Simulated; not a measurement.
# Run report: GeNH5, saddle-point search

- system: GeNH5
- method: RKS PBE0-D4/def2-SVP

Some settings of this run were made unusual or wrong on purpose. Figures and captions count atoms from 1; the log counts them from 0 in places.

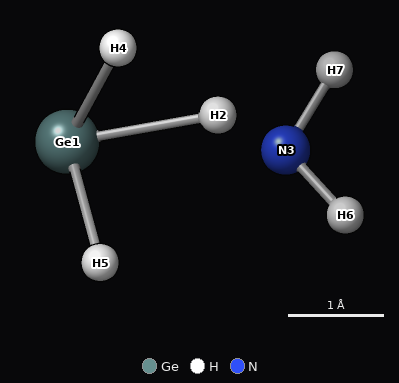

Fig. 1: The structure as given in the input (ball-and-stick view, seen at a tilt; atoms are numbered from 1 in the order of the input). Sticks mark near contacts.

**What the run reported**

| quantity | value |
| --- | --- |
| outcome | converged |
| total energy | −58070.4058 eV |
| mean-field energy | −58070.3268 eV |
| dispersion energy | −0.0789 eV |
| largest force (length of the vector) at the end | 0.006 eV/Å |
| dipole moment | 1.82 D |
| hardware | 2 threads of Arm Neoverse V1, 23 GiB of memory available, shared host |
| wall time | 80 s (CPU time 2.5 min) |
| peak memory | 0.37 GiB |

A setting was made wrong on purpose: no mode guess. The program still converged; that alone doesn't make its numbers results for the intended system.

**The input**
```yaml
crystal:
  periodic: [false, false, false]
  atoms:
    - {symbol: Ge, position_ang: [-0.076300, -0.933300, 1.181700]}
    - {symbol: H, position_ang: [-0.364000, 0.217400, 0.007500]}
    - {symbol: N, position_ang: [0.362000, -0.177000, -1.036900]}
    - {symbol: H, position_ang: [-1.374900, 0.195700, 1.163900]}
    - {symbol: H, position_ang: [0.860300, 0.316800, 1.655800]}
    - {symbol: H, position_ang: [0.930800, 0.642200, -1.208200]}
    - {symbol: H, position_ang: [-0.337900, -0.261700, -1.763700]}
basis:
  gaussian: {orbitals: def2-SVP}
hamiltonian: {xc: pbe0, dispersion: d4}
saddle:
  max_steps: 30
```

Launched with:
```bash
dft run in.yaml --threads 2 --pin off --events-out ev --progress --plain --max-ram 4352MiB
```

**Output**
```
Functional definition: PBE0
  name "PBE0"
  cite "Adamo & Barone, J. Chem. Phys. 110, 6158 (1999) doi:10.1063/1.478522"
  cite "Perdew, Burke & Ernzerhof, Phys. Rev. Lett. 77, 3865 (1996) doi:10.1103/PhysRevLett.77.3865"
  parent pbe
  parameter a = 0.25
  parameter kappa = 0.804
  parameter beta = 0.06672455060314922
  exchange = (1 - a)*pbe_x(kappa = kappa, mu = beta*pi^2/3) + a*exact_x
  correlation = pbe_c(beta = beta)
777 factors; integrals over basis functions are off by at most 3.4e-4 eV
mean field evaluation 1: about -58066.0454 eV, gradient 4.3e1 eV
mean field evaluation 2: about -58058.0123 eV, gradient 6.9e1 eV
mean field evaluation 4: about -58069.7178 eV, gradient 1.5e0 eV
mean field evaluation 8: about -58069.7354 eV, gradient 1.2e-1 eV
mean field evaluation 16: about -58069.7354 eV, gradient 4.3e-5 eV
mean field -58069.73544766 eV, -2134.0234166211 hartree, gradient 4.3e-5 eV, S^2 0.000000; 0 other end points of the search recorded, 0 dependent functions left out
the calculation of the forces begins
reference -58069.73547100 eV, -2134.0234174787 hartree; 22, 22 occupied and 49, 49 virtual orbitals, 777 factors
saddle search: the rotation starts from a random direction (saddle.seed = 0)
these checks for a lower state are left out or cut short: stability, starts, cluster_reference, orbital_swaps, neighbouring_geometries, increment
777 factors; integrals over basis functions are off by at most 3.4e-4 eV
mean field -58069.75727382 eV, -2134.0242187177 hartree, gradient 2.5e-6 eV, S^2 0.000000; 0 other end points of the search recorded, 0 dependent functions left out
[... from here on the field's lines of each further geometry are left out, up to the last ...]
saddle step   1: F+E_penalty+E_count = -58069.80885808 eV  max|allowed force component| = 4.261e0 eV/Å  curvature = -5.9714 eV/Å²  mode residual = 2.31e-2 eV/Å²  Δτ_max = 0.0000 Å  (12 rotations, 16 force calls, 230 SCF iters)  cluster: 3 rotations left out, max|force component along them| = 2.536e-7 eV/Å
saddle step   2: F+E_penalty+E_count = -58069.96696184 eV  max|allowed force component| = 3.284e0 eV/Å  curvature = -9.7042 eV/Å²  mode residual = 2.62e0 eV/Å²  Δτ_max = 0.2000 Å  (1 rotations, 3 force calls, 57 SCF iters)  cluster: 3 rotations left out, max|force component along them| = 9.514e-8 eV/Å
saddle step   3: F+E_penalty+E_count = -58069.96329517 eV  max|allowed force component| = 1.965e0 eV/Å  curvature = -8.7283 eV/Å²  mode residual = 3.18e0 eV/Å²  Δτ_max = 0.2000 Å  (1 rotations, 3 force calls, 59 SCF iters)  cluster: 3 rotations left out, max|force component along them| = 8.743e-8 eV/Å
saddle step   4: F+E_penalty+E_count = -58070.10985410 eV  max|allowed force component| = 1.229e0 eV/Å  curvature = -10.0290 eV/Å²  mode residual = 1.96e0 eV/Å²  Δτ_max = 0.1299 Å  (1 rotations, 3 force calls, 65 SCF iters)  cluster: 3 rotations left out, max|force component along them| = 4.888e-8 eV/Å
saddle step   5: F+E_penalty+E_count = -58070.23192976 eV  max|allowed force component| = 6.025e-1 eV/Å  curvature = -9.7694 eV/Å²  mode residual = 1.92e0 eV/Å²  Δτ_max = 0.0870 Å  (1 rotations, 3 force calls, 64 SCF iters)  cluster: 3 rotations left out, max|force component along them| = 8.229e-8 eV/Å
saddle step   6: F+E_penalty+E_count = -58070.28669508 eV  max|allowed force component| = 4.808e-1 eV/Å  curvature = -10.8113 eV/Å²  mode residual = 1.56e0 eV/Å²  Δτ_max = 0.0636 Å  (1 rotations, 3 force calls, 63 SCF iters)  cluster: 3 rotations left out, max|force component along them| = 1.321e-7 eV/Å
saddle step   7: F+E_penalty+E_count = -58070.31658460 eV  max|allowed force component| = 1.556e0 eV/Å  curvature = -9.2650 eV/Å²  mode residual = 2.64e0 eV/Å²  Δτ_max = 0.1425 Å  (1 rotations, 3 force calls, 56 SCF iters)  cluster: 3 rotations left out, max|force component along them| = 3.347e-7 eV/Å
saddle step   8: F+E_penalty+E_count = -58070.35759806 eV  max|allowed force component| = 3.171e-1 eV/Å  curvature = -10.1117 eV/Å²  mode residual = 6.13e-1 eV/Å²  Δτ_max = 0.0430 Å  (1 rotations, 3 force calls, 55 SCF iters)  cluster: 3 rotations left out, max|force component along them| = 6.324e-7 eV/Å
saddle step   9: F+E_penalty+E_count = -58070.38395733 eV  max|allowed force component| = 5.721e-1 eV/Å  curvature = -9.3704 eV/Å²  mode residual = 1.86e0 eV/Å²  Δτ_max = 0.0675 Å  (1 rotations, 3 force calls, 56 SCF iters)  cluster: 3 rotations left out, max|force component along them| = 2.379e-7 eV/Å
saddle step  10: F+E_penalty+E_count = -58070.39646317 eV  max|allowed force component| = 6.054e-1 eV/Å  curvature = -8.4022 eV/Å²  mode residual = 3.16e0 eV/Å²  Δτ_max = 0.0563 Å  (1 rotations, 3 force calls, 54 SCF iters)  cluster: 3 rotations left out, max|force component along them| = 7.906e-7 eV/Å
saddle step  11: F+E_penalty+E_count = -58070.40124229 eV  max|allowed force component| = 3.035e-1 eV/Å  curvature = -8.8025 eV/Å²  mode residual = 1.40e0 eV/Å²  Δτ_max = 0.0392 Å  (1 rotations, 3 force calls, 54 SCF iters)  cluster: 3 rotations left out, max|force component along them| = 4.795e-7 eV/Å
saddle step  12: F+E_penalty+E_count = -58070.40476793 eV  max|allowed force component| = 8.666e-2 eV/Å  curvature = -8.3290 eV/Å²  mode residual = 2.06e0 eV/Å²  Δτ_max = 0.0188 Å  (1 rotations, 3 force calls, 55 SCF iters)  cluster: 3 rotations left out, max|force component along them| = 3.356e-7 eV/Å
saddle step  13: F+E_penalty+E_count = -58070.40532140 eV  max|allowed force component| = 3.980e-2 eV/Å  curvature = -8.5801 eV/Å²  mode residual = 1.68e0 eV/Å²  Δτ_max = 0.0082 Å  (1 rotations, 8 force calls, 125 SCF iters)  cluster: 3 rotations left out, max|force component along them| = 2.501e-7 eV/Å
saddle search: the force at step 14 is within saddle.f_tol, and the search now checks the order of the point unasked, as it does wherever a lone molecule whose rigid rotations it leaves out would converge (saddle.isolated_cluster): at most 100 rotations across the mode and 202 force calls, two more next to a line or behind a second negative curvature, two more where it reads a positive, two for each turn that reads one and six more at each negative that it reads, and up to 22 at one that stands (24 where saddle.amplitude is under 0.005 Å), over each length that the point is read over (saddle.order_check: false declines the check)
saddle search: the rotation starts from a random direction (saddle.seed = 0)
the calculation of the forces begins
reference -58070.32684547 eV, -2134.0451500897 hartree; 22, 22 occupied and 49, 49 virtual orbitals, 779 factors
779 factors; integrals over basis functions are off by at most 3.2e-4 eV
mean field -58070.32681449 eV, -2134.0451489513 hartree, gradient 4.1e-5 eV, S^2 0.000000; 1 other end points of the search recorded, 0 dependent functions left out
the calculation of the forces begins
reference -58070.32683751 eV, -2134.0451497972 hartree; 22, 22 occupied and 49, 49 virtual orbitals, 779 factors
saddle step  14: F+E_penalty+E_count = -58070.40574589 eV  max|allowed force component| = 3.821e-3 eV/Å  curvature = -8.5610 eV/Å² (error put at 0.0023; -8.5629 at half of saddle.amplitude)  mode residual = 1.16e0 eV/Å²  Δτ_max = 0.0153 Å  (1 rotations, 38 force calls, 534 SCF iters)  order check (unasked): positive, curvature across the mode = +0.6849 eV/Å²; +0.5244 less its residual, +0.5239 less it at half of saddle.amplitude; error put at 0.0005 (29 force calls)  cluster: 3 rotations left out, max|force component along them| = 3.000e-7 eV/Å
```

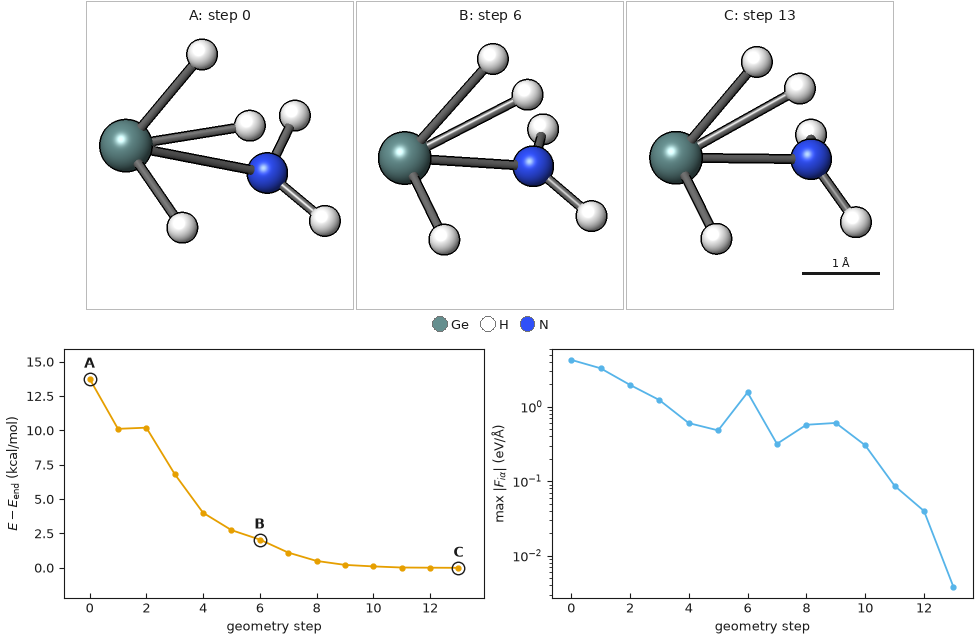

Fig. 2: Frames of the saddle-point search (ball-and-stick view, seen at a tilt) above the curves, on which the letters mark them (the first geometry is step 0 here and step 1 in the log).

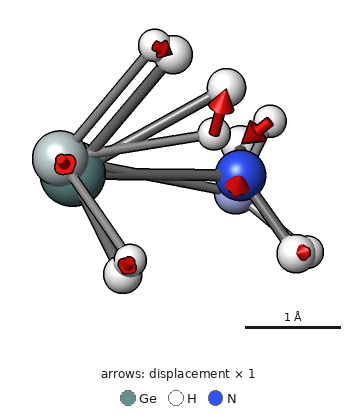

Fig. 3: Start (faint) and end (solid) with the displacements as red arrows, at true length (ball-and-stick view, seen at a tilt). The two geometries are laid on each other by the best rigid fit. The atom that moves furthest after the best rigid fit is H2 (0.57 Å). Largest moves by element: H 0.57 Å, Ge 0.33 Å, N 0.33 Å. Among the contacts that change: Ge1–N3 2.385 → 2.000 Å, Ge1–H2 1.669 → 1.868 Å, Ge1–H4 1.721 → 1.873 Å, Ge1–H5 1.632 → 1.594 Å. Among the angles that change: H2–Ge1–H4 53.9° → 29.3°, H2–Ge1–N3 32.7° → 45.4°, N3–Ge1–H4 85.5° → 74.7°. The energy falls by 13.8 kcal/mol in 13 geometry steps. The largest force component goes from 4.3 to 0.0038 eV/Å. (Atoms are counted from 1 in the order of the input.)

```
Total energy: -58070.40576891 eV, -2134.0480504727 hartree
Atom 0 at     0.099744    -0.949034     0.908177 Å, force     0.001700    -0.002488     0.000449 eV/Å
Atom 1 at    -0.880139     0.437435     0.128030 Å, force    -0.001030    -0.000395    -0.000684 eV/Å
Atom 2 at     0.155088    -0.008570    -0.856207 Å, force     0.003511     0.003821    -0.002890 eV/Å
Atom 3 at    -1.277218     0.318342     0.978991 Å, force     0.000033     0.000837    -0.000462 eV/Å
Atom 4 at     1.022344     0.173135     1.563812 Å, force    -0.000950     0.000236     0.000973 eV/Å
Atom 5 at     0.943181     0.602211    -1.050261 Å, force    -0.000535    -0.000992     0.000454 eV/Å
Atom 6 at    -0.063000    -0.573419    -1.672442 Å, force    -0.002727    -0.001020     0.002160 eV/Å
Dipole moment:     0.137006     0.072106    -0.346241 e Å
```

**Trajectory as extended XYZ (Å, eV, eV/Å), 14 frames, from step=1 to step=14**
```
7
Properties=species:S:1:pos:R:3:forces:R:3 step=1 energy=-58069.80886
Ge   -0.0763   -0.9333    1.1817    0.4075  -0.7187   1.1824
H    -0.3640    0.2174    0.0075    0.8215   1.1071  -4.2608
N     0.3620   -0.1770   -1.0369   -1.6855   0.2955   3.6359
H    -1.3749    0.1957    1.1639    0.7876  -0.5058  -0.4575
H     0.8603    0.3168    1.6558   -0.1244  -0.4307  -0.1842
H     0.9308    0.6422   -1.2082    0.1421   0.3118   0.1345
H    -0.3379   -0.2617   -1.7637   -0.3488  -0.0591  -0.0502
7
Properties=species:S:1:pos:R:3:forces:R:3 step=2 energy=-58069.96696
Ge   -0.0371   -0.9556    1.1731    0.5729  -0.3105   0.4082
H    -0.4573    0.2371    0.0459    0.5083   0.8544  -3.2840
N     0.3413   -0.1771   -0.9843   -1.4562   0.2776   3.0329
H    -1.2829    0.2209    0.9881    0.5204  -0.4147  -0.0601
H     0.8858    0.3011    1.6464   -0.1146  -0.4372  -0.1084
H     0.9022    0.6497   -1.1519    0.1479   0.1652   0.0737
H    -0.3521   -0.2761   -1.7173   -0.1788  -0.1348  -0.0623
7
Properties=species:S:1:pos:R:3:forces:R:3 step=3 energy=-58069.96330
Ge    0.0243   -0.9755    1.1241    0.7103   0.2531  -0.6783
H    -0.6477    0.2605    0.0808    0.7296   0.6089  -1.9649
N     0.3327   -0.1741   -0.9194   -0.7771  -0.2964   1.5652
H    -1.1733    0.2674    0.8274   -0.7808  -0.0789   1.1631
H     0.9204    0.2771    1.6307   -0.1150  -0.3605  -0.0493
H     0.8927    0.6537   -1.0828    0.0978   0.0774   0.0226
H    -0.3491   -0.3089   -1.6607    0.1353  -0.2036  -0.0585
7
Properties=species:S:1:pos:R:3:forces:R:3 step=4 energy=-58070.10985
Ge    0.0617   -0.9680    1.0443    0.4830   0.3691  -0.8966
H    -0.7517    0.3378    0.0707    0.4044   0.0262  -0.3403
N     0.3627   -0.2006   -0.9055   -0.6113  -0.0717   1.2290
H    -1.2097    0.2783    0.8826   -0.3900   0.1457   0.2043
H     0.9467    0.2592    1.5986   -0.0628  -0.2381  -0.0400
H     0.9035    0.6494   -1.0417   -0.0679  -0.0921  -0.0827
H    -0.3131   -0.3560   -1.6490    0.2445  -0.1391  -0.0738
7
Properties=species:S:1:pos:R:3:forces:R:3 step=5 energy=-58070.23193
Ge    0.1003   -0.9629    0.9728    0.1627   0.1806  -0.6025
H    -0.8009    0.4080    0.0853   -0.0499  -0.2787   0.5095
N     0.3575   -0.2118   -0.8654   -0.1095   0.1916   0.2367
H    -1.2452    0.2935    0.8836   -0.2833   0.3668  -0.0802
H     0.9750    0.2336    1.5761    0.0155  -0.1077  -0.0215
H     0.8821    0.6473   -1.0087   -0.0072  -0.1664  -0.1064
H    -0.2688   -0.4075   -1.6435    0.2716  -0.1861   0.0644
7
Properties=species:S:1:pos:R:3:forces:R:3 step=6 energy=-58070.28670
Ge    0.1044   -0.9603    0.9501    0.0734  -0.0509  -0.1161
H    -0.8157    0.3876    0.0769   -0.1028   0.0105   0.4557
N     0.3270   -0.1697   -0.8294   -0.2107   0.1476  -0.4808
H    -1.2703    0.3346    0.8849   -0.1723   0.1596   0.0003
H     1.0088    0.1974    1.5668   -0.0045  -0.0155   0.0432
H     0.8738    0.6663   -1.0124    0.0254  -0.1524  -0.0631
H    -0.2280   -0.4558   -1.6369    0.3915  -0.0989   0.1608
7
Properties=species:S:1:pos:R:3:forces:R:3 step=7 energy=-58070.31659
Ge    0.1029   -0.9581    0.9258    0.0797  -0.2563   0.1535
H    -0.7987    0.4115    0.1380   -0.5800   0.2530   0.0057
N     0.2563   -0.1040   -0.8179   -0.2579  -0.2482  -1.5559
H    -1.3186    0.3659    0.9094    0.1542  -0.0093   0.1667
H     1.0308    0.1533    1.5815    0.0021   0.0414   0.0413
H     0.8575    0.6814   -1.0564    0.0731  -0.2092   0.1036
H    -0.1302   -0.5499   -1.6804    0.5286   0.4287   1.0851
7
Properties=species:S:1:pos:R:3:forces:R:3 step=8 energy=-58070.35760
Ge    0.0951   -0.9594    0.9276    0.1086  -0.1198   0.0143
H    -0.8255    0.3944    0.1175   -0.2971   0.2698   0.0301
N     0.2440   -0.0941   -0.8372    0.0070   0.2661   0.1839
H    -1.2878    0.3697    0.9392    0.0936  -0.0831   0.0062
H     1.0185    0.1568    1.5854    0.0085   0.0150   0.0117
H     0.8674    0.6706   -1.0662    0.1552  -0.0341   0.0708
H    -0.1117   -0.5380   -1.6662   -0.0757  -0.3140  -0.3171
7
Properties=species:S:1:pos:R:3:forces:R:3 step=9 energy=-58070.38396
Ge    0.0958   -0.9562    0.9038    0.0891  -0.0893   0.1687
H    -0.8730    0.4068    0.1133   -0.1458   0.2212   0.2251
N     0.2036   -0.0526   -0.8397   -0.1642  -0.0692  -0.5721
H    -1.2734    0.3778    0.9769    0.0520  -0.1015  -0.1757
H     1.0243    0.1425    1.5855    0.0067   0.0131   0.0105
H     0.8856    0.6661   -1.0683    0.0169  -0.1204   0.0910
H    -0.0629   -0.5844   -1.6713    0.1453   0.1461   0.2525
7
Properties=species:S:1:pos:R:3:forces:R:3 step=10 energy=-58070.39646
Ge    0.1020   -0.9484    0.8949   -0.0294  -0.0439   0.1019
H    -0.8844    0.4527    0.1264   -0.1111  -0.0933   0.1784
N     0.1588   -0.0222   -0.8551    0.1936  -0.0181  -0.6054
H    -1.2747    0.3424    0.9795    0.0167   0.0506  -0.0663
H     1.0315    0.1431    1.5902    0.0070   0.0301  -0.0428
H     0.9078    0.6436   -1.0620   -0.2005  -0.2774   0.0510
H    -0.0410   -0.6112   -1.6738    0.1237   0.3519   0.3832
7
Properties=species:S:1:pos:R:3:forces:R:3 step=11 energy=-58070.40124
Ge    0.1020   -0.9470    0.9084   -0.0169  -0.0171  -0.0575
H    -0.8819    0.4484    0.1239   -0.0025  -0.1166   0.0900
N     0.1680   -0.0282   -0.8598    0.0342   0.2331   0.3035
H    -1.2729    0.3236    0.9700   -0.0410   0.0797   0.0066
H     1.0284    0.1606    1.5843   -0.0063   0.0220  -0.0489
H     0.9219    0.6233   -1.0546    0.0291  -0.0596  -0.0582
H    -0.0656   -0.5807   -1.6720    0.0034  -0.1414  -0.2355
7
Properties=species:S:1:pos:R:3:forces:R:3 step=12 energy=-58070.40477
Ge    0.0966   -0.9489    0.9111    0.0372   0.0262  -0.0867
H    -0.8900    0.4359    0.1297    0.0029   0.0183   0.0513
N     0.1573   -0.0128   -0.8580    0.0125  -0.0254  -0.0196
H    -1.2739    0.3296    0.9819   -0.0215   0.0075  -0.0205
H     1.0277    0.1623    1.5749   -0.0147   0.0071  -0.0144
H     0.9312    0.6126   -1.0629    0.0174   0.0051   0.0692
H    -0.0489   -0.5787   -1.6766   -0.0339  -0.0388   0.0207
7
Properties=species:S:1:pos:R:3:forces:R:3 step=13 energy=-58070.40532
Ge    0.0973   -0.9493    0.9100    0.0118   0.0261  -0.0398
H    -0.8842    0.4372    0.1259    0.0153  -0.0007   0.0022
N     0.1540   -0.0099   -0.8579    0.0154  -0.0162  -0.0146
H    -1.2736    0.3261    0.9790   -0.0152  -0.0031   0.0118
H     1.0274    0.1642    1.5712   -0.0105   0.0039  -0.0101
H     0.9330    0.6127   -1.0549   -0.0143  -0.0282   0.0238
H    -0.0539   -0.5810   -1.6733   -0.0024   0.0181   0.0267
7
Properties=species:S:1:pos:R:3:forces:R:3 step=14 energy=-58070.40575
Ge    0.0997   -0.9490    0.9082    0.0017  -0.0025   0.0004
H    -0.8801    0.4374    0.1280   -0.0010  -0.0004  -0.0007
N     0.1551   -0.0086   -0.8562    0.0035   0.0038  -0.0029
H    -1.2772    0.3183    0.9790    0.0000   0.0008  -0.0005
H     1.0223    0.1731    1.5638   -0.0009   0.0002   0.0010
H     0.9432    0.6022   -1.0503   -0.0005  -0.0010   0.0005
H    -0.0630   -0.5734   -1.6724   -0.0027  -0.0010   0.0022
```
